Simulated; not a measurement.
# NiO: how its magnetic order melts

NiO (space group Fm3̄m, No. 225); a = 4.172 Å. Exchange couplings were calculated with the PBE+U functional (a plane-wave cutoff of 420 eV and 10 × 10 × 5 k-points for the magnetic cell of 4 atoms), with U = 6 eV on Ni d, in the antiferromagnetic state. A classical Heisenberg model with these couplings (pairs out to 8.3 Å, 512 spins in a periodic cell) was then sampled by Monte Carlo. The order parameter is 1 when all spins follow the pattern of the state that the couplings come from.

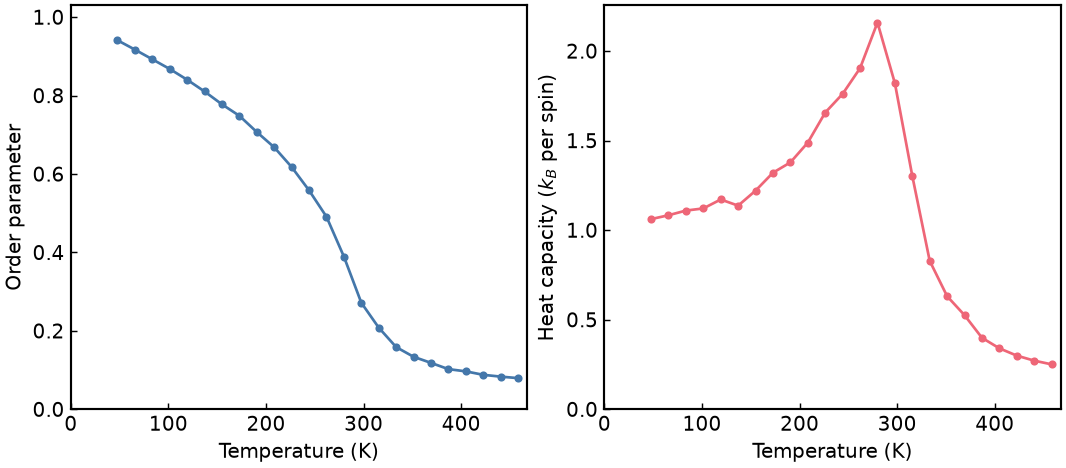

## Read from the plot

1. Read the transition temperature off the plots.
2. Mean-field theory with the same couplings gives 399 K. How far is that from the simulation, and why?

## Answers

1. The heat capacity is highest at 280 K, and the order parameter falls through one half at 260 K.
2. It lies 42 % above the peak. Mean-field theory leaves out fluctuations; the small cell also moves the peak down by a few per cent.

The heat capacity tends to about 1 k_B per spin at low temperature, as it must for classical spins; real, quantum spins freeze out and it goes to zero. The measured Néel temperature is about 523 K (arXiv:1210.6675); the peak computed here lies 46 % below it.

The run (SCF, exchange couplings and bands, from a saved state, PBE+U, spin-polarised, NiO, 4 atoms, k-mesh 10×10×5, cutoff 420 eV) took 4.3 min on 4 threads of Intel Xeon 6975P-C (Granite Rapids), shared host. The earlier runs whose files it reads are not counted.
